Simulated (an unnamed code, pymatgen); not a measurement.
# Which functional gets the lattice constants of ZrO₂ right?

ZrO₂ in the monoclinic space group P2₁/c, a = 5.148 Å, b = 5.210 Å, c = 5.316 Å and β = 99.2°, as measured (doi:10.1107/S0021889810032358). The cell and the atoms were relaxed at zero pressure with three functionals in the unnamed code.

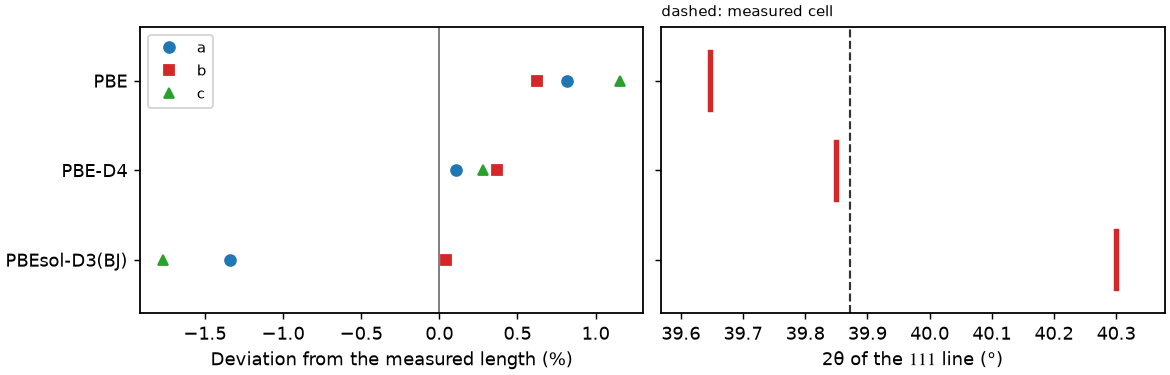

PBE-D4 comes closest to the measured volume (+0.7 %); PBEsol-D3(BJ) gives the smallest cell (−3.0 %) and PBE the largest (+2.5 %). The dispersion correction in PBE-D4 makes the cell's volume 1.8 % smaller than with PBE alone. In a powder pattern that matters: with Fe Kα radiation (1.9373 Å) the (111) line stands at 39.87° for the measured cell and between 39.65° and 40.30° for the computed ones. The computed cells leave out thermal expansion and zero-point motion, which usually make a real cell slightly larger; it was measured at 298 K.

| functional | a (Å) | b (Å) | c (Å) | volume (%) |
| --- | --- | --- | --- | --- |
| measured | 5.148 | 5.210 | 5.316 |  |
| PBEsol-D3(BJ) | 5.079 | 5.212 | 5.222 | −3.0 |
| PBE-D4 | 5.153 | 5.229 | 5.331 | +0.7 |
| PBE | 5.190 | 5.242 | 5.378 | +2.5 |

Run times and hardware (ZrO2), all on 4 threads of Arm Neoverse V1, shared host:

| program | run | level | atoms | k-mesh | cutoff | wall time |
| --- | --- | --- | --- | --- | --- | --- |
| pymatgen | X-ray powder pattern | – | – | – | – | 1.2 s |
| unnamed code | cell relaxation | PBE | 12 | 5×5×5 | 420 eV | 52 s |
| unnamed code | cell relaxation | PBE-D4 | 12 | 5×5×5 | 420 eV | 42 s |
| unnamed code | cell relaxation | PBEsol-D3(BJ) | 12 | 5×5×5 | 420 eV | 55 s |
